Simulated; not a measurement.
# Monte Carlo simulation of the spins in LaNiO₃

LaNiO₃, cubic, space group Pm3̄m (No. 221), with a = 3.857 Å. Classical Heisenberg spins (512 of them), simulated by Monte Carlo with exchange couplings computed with LDA with a Hubbard term (U − J = 6.0 eV on Ni, a chosen value on which the result depends).

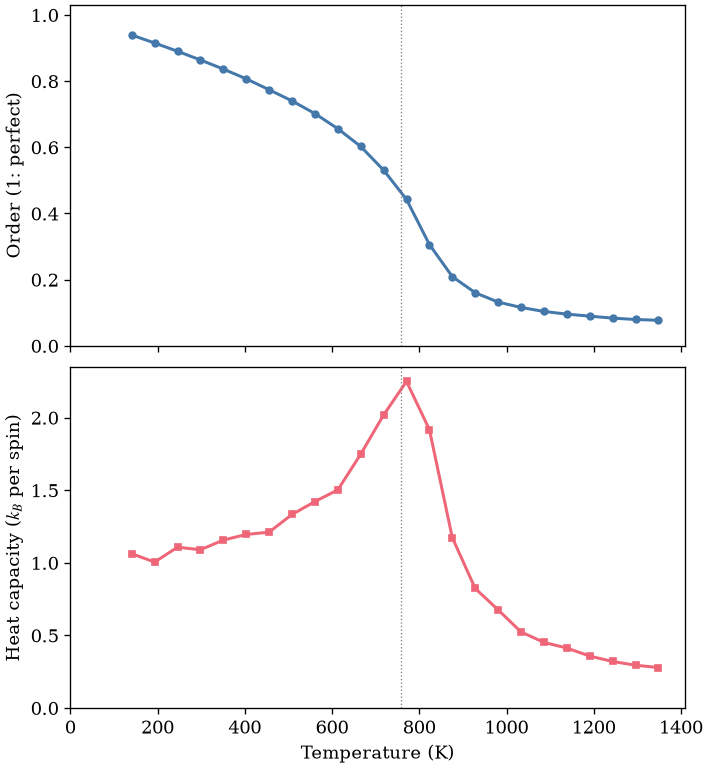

The heat capacity peaks near 758 K, where the ferromagnetic order breaks down; the grid of temperatures makes this uncertain by some 53 K. Mean-field theory with the same couplings puts the transition at 1188 K, about 60 % higher, because it leaves out the fluctuations of neighbouring spins. Couplings and temperature belong to the order that was computed; the real material may order differently. Above the peak a little order remains because the simulated piece of crystal is finite, and the scatter of the points is statistical. Towards low temperature the heat capacity tends to one k_B per spin, not to zero: the spins are classical vectors.

Cost of the run (SCF, exchange couplings and bands, from a saved state, LDA+U, spin-polarised, LaNiO3, 5 atoms, k-mesh 8×8×8, cutoff 420 eV): 15 s of wall time on 4 threads of AMD EPYC 9R45 (Zen 5), shared host. The earlier runs whose files it reads are not counted.
